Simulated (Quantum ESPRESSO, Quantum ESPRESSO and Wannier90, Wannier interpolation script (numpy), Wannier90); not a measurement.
## Strain and the Hall conductivities of Pb

How sensitive is the Hall response of Pb to the lattice?

Calculated with Quantum ESPRESSO and Wannier90; PBE, plane waves, spinors with spin–orbit coupling; Wannier interpolation.

## (1) Starting point

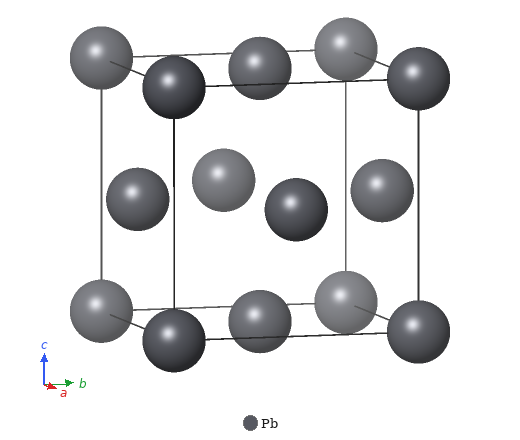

The cell as given, slightly off an axis (lead dark grey). This picture shows the conventional cell, with its axes. Some periodic images of atoms are drawn too.

The cell is taken from the Crystallography Open Database. 

## (2) SCF on spinors, Quantum ESPRESSO

A spin Hall current needs spin–orbit coupling here, so the states are spinors from the start. The run fixes the density and the energy scale for the windows of the Wannier step.

File scf.in:

```
&control
  calculation = 'scf', prefix = 'w', outdir = './tmp', pseudo_dir = './pseudo'
/
&system
  ibrav = 0, nat = 1, ntyp = 1
  ecutwfc = 48
  occupations = 'smearing', smearing = 'fd', degauss = 0.003675
  nbnd = 21
  noncolin = .true., lspinorb = .true.
/
&electrons
  conv_thr = 1e-09, mixing_beta = 0.4, mixing_mode = 'plain', electron_maxstep = 100
/
CELL_PARAMETERS angstrom
 0.00000000 2.47502000 2.47502000
 2.47502000 0.00000000 2.47502000
 2.47502000 2.47502000 0.00000000
ATOMIC_SPECIES
 Pb 1.0 Pb.upf
ATOMIC_POSITIONS crystal
 Pb 0.00000000 0.00000000 0.00000000
K_POINTS automatic
 7 7 7 0 0 0
```

Started as:

```bash
OMP_NUM_THREADS=1 mpirun -n 4 pw.x -nk 4 -in scf.in > scf.out
```

Log:

```text
[excerpt: banner, timings and solver notes left out]
Program PWSCF v.7.5 starts
     bravais-lattice index     =            0
     lattice parameter (alat)  =       6.6144  a.u.
     unit-cell volume          =     204.6269 (a.u.)^3
     number of atoms/cell      =            1
     number of atomic types    =            1
     number of electrons       =        14.00
     number of Kohn-Sham states=           21
[...]
Called by electrons:
     Called by c_bands:
     Called by *egterg:
     Called by h_psi:
                                        0.00s GPU  (     190 calls)
     General routines
     Parallel routines
=------------------------------------------------------------------------------=
   JOB DONE.
=------------------------------------------------------------------------------=
=------------------------------------------------------------------------------=
   JOB DONE.
=------------------------------------------------------------------------------=
[key lines of the parts left out:]
!    total energy              =    -140.47600967 Ry
the Fermi energy is    11.2518 ev
convergence has been achieved in   6 iterations
```

It took 3.2 s on 4 MPI ranks of Arm Neoverse V2, shared host.

Numbers from this step:

```
Fermi energy : 11.25 eV
```

The run, held to time reversal, converged; its Fermi energy lies at 11.25 eV on this program's zero.

## (3) States on the Wannier mesh

This interface needs every point of a uniform mesh, without symmetry, and many empty states for the outer window.

File nscf.in:

```
&control
  calculation = 'nscf', prefix = 'w', outdir = './tmp', pseudo_dir = './pseudo', verbosity = 'low'
/
&system
  ibrav = 0, nat = 1, ntyp = 1
  ecutwfc = 48
  occupations = 'smearing', smearing = 'fd', degauss = 0.003675
  nbnd = 24
  noncolin = .true., lspinorb = .true.
  nosym = .true., noinv = .true.
/
&electrons
  conv_thr = 1e-09, mixing_beta = 0.4, mixing_mode = 'plain', electron_maxstep = 100, diago_full_acc = .true.
/
CELL_PARAMETERS angstrom
 0.00000000 2.47502000 2.47502000
 2.47502000 0.00000000 2.47502000
 2.47502000 2.47502000 0.00000000
ATOMIC_SPECIES
 Pb 1.0 Pb.upf
ATOMIC_POSITIONS crystal
 Pb 0.00000000 0.00000000 0.00000000
K_POINTS crystal
125
 0.0000000000 0.0000000000 0.0000000000 0.00800000
 0.0000000000 0.0000000000 0.2000000000 0.00800000
 0.0000000000 0.0000000000 0.4000000000 0.00800000
 ... (the rest of the uniform mesh)
```

Started as:

```bash
OMP_NUM_THREADS=1 mpirun -n 4 pw.x -nk 4 -in nscf.in > nscf.out
```

Log:

```text
[excerpt: banner, timings and solver notes left out]
[banner, memory and clock lines left out]
     bravais-lattice index     =            0
     lattice parameter (alat)  =       6.6144  a.u.
     unit-cell volume          =     204.6269 (a.u.)^3
     number of atoms/cell      =            1
     number of atomic types    =            1
     number of electrons       =        14.00
     number of Kohn-Sham states=           24
     kinetic-energy cutoff     =      48.0000  Ry
     charge density cutoff     =     192.0000  Ry
[...]
Dense  grid:     9257 G-vectors     FFT dimensions: (  30,  30,  30)
     The potential is recalculated from file :
     ./tmp/w.save/charge-density
     Starting wfcs are   18 randomized atomic wfcs +    6 random wfcs
     Band Structure Calculation
     End of band structure calculation
     Number of k-points >= 100: set verbosity='high' to print the bands.
     the Fermi energy is    11.1359 ev
     (compare with:    11.2518 eV, computed in scf)
     XML data file, pseudopotentials, collected wavefunctions
                                        0.00s GPU  (    1882 calls)
                                        0.00s GPU  (    1882 calls)
```

Run time: 21 s. Hardware: 4 MPI ranks; 84 s of CPU time.

## (4) The interface to Wannier90

Overlaps between neighbouring points give spreads and the position operator; the spin matrices serve the spin current.

File pw2wan.in:

```
&inputpp
  outdir = './tmp', prefix = 'w', seedname = 'w'
  write_mmn = .true., write_amn = .true., write_spn = .true., spn_formatted = .true.
/
```

Started as:

```bash
OMP_NUM_THREADS=1 mpirun -n 4 pw2wannier90.x -in pw2wan.in > pw2wannier90.out
```

Log:

```text
[excerpt: banner, timings and solver notes left out]
[banner, memory and clock lines left out]
     Reading nscf_save data
     ./tmp/w.save/
     IMPORTANT: XC functional enforced from input :
     Exchange-correlation= PBE
                           (   1   4   3   4   0   0   0)
     Any further DFT definition will be discarded
     Please, verify this is what you really want
     Reading collected, re-writing distributed wavefunctions
      Spin CASE ( non-collinear )
  Wannier mode is: standalone
  -----------------
  *** Reading nnkp
  -----------------
[...]
0.000000    0.000000    0.000000  1  1  1    1.000000
[... cut ...]
  *** Compute  A projections
  Number of local k points =      125
  AMN calculated
  ---------------
  *** Compute  M
  ---------------
  Number of local k points =      125
  MMN calculated
  ------------------
  *** Compute  Spin
  ------------------
  Number of local k points =      125
  SPIN calculated
  *** Orbital terms are not computed
  *** SHC terms are not computed
  ----------------
  *** Write bands
  ----------------
  *** Plot info is not printed
  *** Parity info is not printed
  ------------
  *** Stop pp
  ------------
     Internal routines:
     Internal routines:
```

It took 4.7 s on 4 MPI ranks; 18 s of CPU time.

## (5) Wannier90

Wannier90 first disentangles the subspace, then fixes the gauge.

File w.win:

```
num_wann = 8
num_bands = 14
exclude_bands = 1-10
dis_win_max = 22.68
dis_froz_max = 12.99
dis_num_iter = 200
dis_conv_tol = 1e-7
dis_mix_ratio = 0.8
num_iter = 200
conv_tol = 1e-6
conv_window = 4
num_print_cycles = 50
guiding_centres = true
spinors = true
spn_formatted = true
write_u_matrices = true
begin projections
f=0.000000,0.000000,0.000000:s;p
end projections
begin unit_cell_cart
ang
 0.00000000 2.47502000 2.47502000
 2.47502000 0.00000000 2.47502000
 2.47502000 2.47502000 0.00000000
end unit_cell_cart
begin atoms_frac
Pb 0.00000000 0.00000000 0.00000000
end atoms_frac
mp_grid = 5 5 5
begin kpoints
 0.0000000000 0.0000000000 0.0000000000
 0.0000000000 0.0000000000 0.2000000000
 0.0000000000 0.0000000000 0.4000000000
 ... (the rest of the uniform mesh)
end kpoints
```

Started as:

```bash
OMP_NUM_THREADS=1 mpirun -n 4 wannier90.x w > wannier90.out
```

Log:

```text
[excerpt: banners, tables of k-points and intermediate centres left out]
                                    SYSTEM
                                    ------
                              Lattice Vectors (Ang)
                    a_1     0.000000   2.475020   2.475020
                    a_2     2.475020   0.000000   2.475020
                    a_3     2.475020   2.475020   0.000000
                   Unit Cell Volume:      30.32258  (Ang^3)
                        Reciprocal-Space Vectors (Ang^-1)
                    b_1    -1.269320   1.269320   1.269320
[...]
 All done: wannier90 exiting
```

Numbers from this step:

| Property | Result |
| --- | --- |
| gauge-invariant spread | 13.34 Å² |
| diagonal spread | 0.002961 Å² |
| off-diagonal spread | 6.348 Å² |
| total spread | 19.69 Å² |

Interpolated by postw90 (geninterp) along a path through the zone, the model misses the run's bands near the Fermi energy by 191 meV r.m.s. (368 meV at most).

## (6) Interpolation on dense meshes

The spin Berry curvature peaks sharply where spin–orbit coupling splits states near the Fermi energy, so the sum is repeated on finer meshes, and a temperature smooths the occupation step.

A script takes Wannier90's subspace and gauge as they are, with no iterations of its own, and reads the exact spin matrices. Pairs of states closer than 0.02 eV are damped in the spin and orbital sums (the key broadening serves the optics alone). Meshes are rounded to multiples of the Wannier mesh, and the results are averaged over the point group, which imposes its zeros and equalities. 

File berry.in:

```
seed = w
model = wannier90
reduce_mesh = true
fermi_energy = 11.25177
temperature = 100
threads = 4
electrons = 4
meshes = 35 35 35  75 75 75  110 110 110
outer_window = -0.48 22.68
frozen_window = -0.48 12.99
broadening = 0.2
```

Started as:

```bash
python berry.py berry.in
```

Log:

```text
Wannier interpolation of Berry-phase quantities

 bands 14, functions 8, k-points 125 (5 5 5), neighbours 8
 states in the outer window: 10 to 12; frozen: 2 to 6
 subspace: Omega_I = 13.3419 A^2 [...]; least singular value of the projections 5.93e-01; [...]; share on the trial orbitals 0.9786
 total spread 19.6925 A^2
   n      centre (A)                     spread (A^2)
   1    0.0000    0.0000    0.0000     1.6061
   2    0.0000    0.0000    0.0000     1.6061
   3    0.0000    0.0000    0.0000     2.7467
   4    0.0000    0.0000    0.0000     2.7467
   5    0.0000    0.0000    0.0000     2.7467
   6    0.0000    0.0000    0.0000     2.7467
[...]
sums are averaged over 96 operations of the point group (48 with time reversal)
 Fermi level of the model for 4 electrons at 100 K: 11.2520 eV (+0 meV from the typed one)
 model ready after 0 s

 anomalous Hall conductivity at the Fermi level (S/cm)
   mesh            T = 0: yz          zx          xy    |  T: yz          zx          xy       seconds   points summed
   35   35   35          0.0         0.0         0.0  |         0.0         0.0         0.0       1.0     42875
   75   75   75          0.0         0.0         0.0  |         0.0         0.0         0.0       0.4     15000
  110  110  110          0.0         0.0         0.0  |         0.0         0.0         0.0       1.0     41000
 mesh 35 35 35: spin Hall z:xy x:yz y:zx      32.7      32.7      32.7; orbital    1704.0    1704.0    1704.0; Nernst   0.000   0.000   0.000
 mesh 75 75 75: spin Hall z:xy x:yz y:zx      32.3      32.3      32.3; orbital    1702.1    1702.1    1702.1; Nernst   0.000   0.000   0.000
 mesh 110 110 110: spin Hall z:xy x:yz y:zx      32.4      32.4      32.4; orbital    1703.6    1703.6    1703.6; Nernst   0.000   0.000   0.000
 largest part removed by the averaging on the shifted mesh 35 35 35 (noise of model and mesh): ahc 0, shc 1, ohc 3

 at the Fermi level, T = 100 K: states below 4.000, density of states 0.472 /eV a cell
[...]
plasma energies xx yy zz (eV):    8.899    8.899    8.899
[...]
spin Hall conductivity ((hbar/e) S/cm); rows current, columns field
   x         0.0        0.0        0.0
             0.0        0.0       32.4
             0.0      -32.4        0.0
   y         0.0        0.0      -32.4
             0.0        0.0        0.0
            32.4        0.0        0.0
   z         0.0       32.4        0.0
           -32.4        0.0        0.0
             0.0        0.0        0.0
 orbital (atom-centred) Hall conductivity ((hbar/e) S/cm); rows current, columns field
   x         0.0        0.0        0.0
             0.0        0.0     1703.6
             0.0    -1703.6        0.0
   y         0.0        0.0    -1703.6
             0.0        0.0        0.0
          1703.6        0.0        0.0
   z         0.0     1703.6        0.0
         -1703.6        0.0        0.0
             0.0        0.0        0.0
[...]
done after 3 s
```

Elapsed: 3.2 s, on 4 threads; peak memory 0.09 GiB; 10 s of CPU time.

The model misses the run's bands near the Fermi energy by more than 50 meV r.m.s. or 400 meV, so its sums are not taken as properties.

Numbers from this step:

| Quantity | Value |
| --- | --- |
| least singular value of the projections | 0.5934 |
| miss along the path near the Fermi energy, r.m.s. | 0.1909 eV |
| miss along the path near the Fermi energy, largest | 0.3678 eV |

## (7) Self-consistent run, Quantum ESPRESSO

The cell is changed (volume strain +0.060, counted from the unstrained cell), and the chain is run anew.

The cell differs from the one that the last finished run ended in (a 3.500 → 3.569 Å, b 3.500 → 3.569 Å, c 3.500 → 3.569 Å).

scf.in, as its differences from that of step 2:

```diff
@@ -14,5 +14,5 @@
 CELL_PARAMETERS angstrom
- 0.00000000 2.47502000 2.47502000
- 2.47502000 0.00000000 2.47502000
- 2.47502000 2.47502000 0.00000000
+ 0.00000000 2.52356213 2.52356213
+ 2.52356213 0.00000000 2.52356213
+ 2.52356213 2.52356213 0.00000000
 ATOMIC_SPECIES
```

Started as:

```bash
OMP_NUM_THREADS=1 mpirun -n 4 pw.x -nk 4 -in scf.in > scf.out
```

Log:

```text
[excerpt: banner, timings and solver notes left out]
[banner, memory and clock lines left out]
     bravais-lattice index     =            0
     lattice parameter (alat)  =       6.7442  a.u.
     unit-cell volume          =     216.9045 (a.u.)^3
     number of atoms/cell      =            1
     number of atomic types    =            1
     number of electrons       =        14.00
     number of Kohn-Sham states=           21
[...]
The total energy is F=E-TS. E is the sum of the following terms:
     one-electron contribution =     -32.71648715 Ry
     hartree contribution      =      26.19727501 Ry
     xc contribution           =     -39.73855769 Ry
     ewald contribution        =     -94.21921530 Ry
     convergence has been achieved in   6 iterations
     XML data file, charge density, pseudopotentials, collected wavefunctions
                                        0.00s GPU  (     189 calls)
                                        0.00s GPU  (     189 calls)
[key lines of the parts left out:]
!    total energy              =    -140.47719172 Ry
the Fermi energy is    10.4124 ev
```

Elapsed: 3.2 s, on 4 MPI ranks; 13 s of CPU time.

Read from the output:

- Fermi energy: 10.41 eV

The run, held to time reversal, converged; its Fermi energy lies at 10.41 eV on this program's zero.

## (8) Subspace and localisation

Wannier90 is run for this member, with up to 200 localisation steps.

w.win, as its differences from that of step 5:

```diff
@@ -3,4 +3,4 @@
 exclude_bands = 1-10
-dis_win_max = 22.68
-dis_froz_max = 12.99
+dis_win_max = 21.47
+dis_froz_max = 12.1
 dis_num_iter = 200
@@ -21,5 +21,5 @@
 ang
- 0.00000000 2.47502000 2.47502000
- 2.47502000 0.00000000 2.47502000
- 2.47502000 2.47502000 0.00000000
+ 0.00000000 2.52356213 2.52356213
+ 2.52356213 0.00000000 2.52356213
+ 2.52356213 2.52356213 0.00000000
 end unit_cell_cart
```

Started as:

```bash
OMP_NUM_THREADS=1 mpirun -n 4 wannier90.x w > wannier90.out
```

Log:

```text
[excerpt: banners, tables of k-points and intermediate centres left out]
                                    SYSTEM
                                    ------
                              Lattice Vectors (Ang)
                    a_1     0.000000   2.523562   2.523562
                    a_2     2.523562   0.000000   2.523562
                    a_3     2.523562   2.523562   0.000000
                   Unit Cell Volume:      32.14193  (Ang^3)
                        Reciprocal-Space Vectors (Ang^-1)
                    b_1    -1.244904   1.244904   1.244904
[...]
 All done: wannier90 exiting
```

This step gave:

```yaml
gauge_invariant_spread: 13.53 Å²
diagonal_spread: 0.003067 Å²
off_diagonal_spread: 6.380 Å²
total_spread: 19.92 Å²
```

Interpolated by postw90 (geninterp) along a path through the zone, the model misses the run's bands near the Fermi energy by 172 meV r.m.s. (347 meV at most).

## (9) Interpolation on dense meshes

The same sums are made on Wannier90's model.

File berry.in:

```
seed = w
model = wannier90
reduce_mesh = true
fermi_energy = 10.41242
temperature = 100
threads = 4
electrons = 4
meshes = 35 35 35  70 70 70  110 110 110
outer_window = -0.96 21.47
frozen_window = -0.96 12.1
broadening = 0.2
```

Started as:

```bash
python berry.py berry.in
```

Log:

```text
Wannier interpolation of Berry-phase quantities

 bands 14, functions 8, k-points 125 (5 5 5), neighbours 8
 states in the outer window: 10 to 12; frozen: 2 to 6
 subspace: Omega_I = 13.5327 A^2 [...]; least singular value of the projections 5.97e-01; [...]; share on the trial orbitals 0.9787
 total spread 19.9158 A^2
   n      centre (A)                     spread (A^2)
   1    0.0000    0.0000    0.0000     1.6049
   2    0.0000    0.0000    0.0000     1.6049
   3    0.0000    0.0000    0.0000     2.7843
   4    0.0000    0.0000    0.0000     2.7843
   5    0.0000    0.0000    0.0000     2.7843
   6    0.0000    0.0000    0.0000     2.7843
[...]
sums are averaged over 96 operations of the point group (48 with time reversal)
 Fermi level of the model for 4 electrons at 100 K: 10.3761 eV (-36 meV from the typed one)
 model ready after 0 s

 anomalous Hall conductivity at the Fermi level (S/cm)
   mesh            T = 0: yz          zx          xy    |  T: yz          zx          xy       seconds   points summed
   35   35   35          0.0         0.0         0.0  |         0.0         0.0         0.0       1.0     42875
   70   70   70          0.0         0.0         0.0  |         0.0         0.0         0.0       0.4     13000
  110  110  110          0.0         0.0         0.0  |         0.0         0.0         0.0       1.0     41000
 mesh 35 35 35: spin Hall z:xy x:yz y:zx      17.3      17.3      17.3; orbital    1652.5    1652.5    1652.5; Nernst   0.000   0.000   0.000
 mesh 70 70 70: spin Hall z:xy x:yz y:zx      17.0      17.0      17.0; orbital    1658.8    1658.8    1658.8; Nernst   0.000   0.000   0.000
 mesh 110 110 110: spin Hall z:xy x:yz y:zx      17.2      17.2      17.2; orbital    1655.6    1655.6    1655.6; Nernst   0.000   0.000   0.000
 largest part removed by the averaging on the shifted mesh 35 35 35 (noise of model and mesh): ahc 0, shc 1, ohc 3

 at the Fermi level, T = 100 K: states below 4.000, density of states 0.526 /eV a cell
[...]
plasma energies xx yy zz (eV):    8.685    8.685    8.685
[...]
spin Hall conductivity ((hbar/e) S/cm); rows current, columns field
   x         0.0        0.0        0.0
             0.0        0.0       17.2
             0.0      -17.2        0.0
   y         0.0        0.0      -17.2
             0.0        0.0        0.0
            17.2        0.0        0.0
   z         0.0       17.2        0.0
           -17.2        0.0        0.0
             0.0        0.0        0.0
 orbital (atom-centred) Hall conductivity ((hbar/e) S/cm); rows current, columns field
   x         0.0        0.0        0.0
             0.0        0.0     1655.6
             0.0    -1655.6        0.0
   y         0.0        0.0    -1655.6
             0.0        0.0        0.0
          1655.6        0.0        0.0
   z         0.0     1655.6        0.0
         -1655.6        0.0        0.0
             0.0        0.0        0.0
[...]
done after 3 s
```

The job ended after 3.1 s (4 threads; peak memory 0.09 GiB; 9.9 s of CPU time).

The model misses the run's bands near the Fermi energy by more than 50 meV r.m.s. or 400 meV, so its sums are not taken as properties.

Read from the output:

- least singular value of the projections: 0.5971
- miss along the path near the Fermi energy, r.m.s.: 0.1717 eV
- miss along the path near the Fermi energy, largest: 0.3472 eV

(Continued in part 2 of 2.)

[Logs and program files are shortened in this print: banners, set-up blocks, solver, clock and traceback lines can be left out without a mark of their own.]

[Logs are printed without paths, hosts, clocks, repeated set-up lines and the standing remarks that a program may print on its own settings, such as how far it seeks lower states.]

[Hosts, paths, dates, database ids (printed as entryN), source tags and the programs' standing remarks are cut or masked in the printed files.]

[Where a cell is said to come from a database of computed structures, the database is the Materials Project.]

[Lattice constants of own cells that a recipe calls measured were typed without a cited source.]
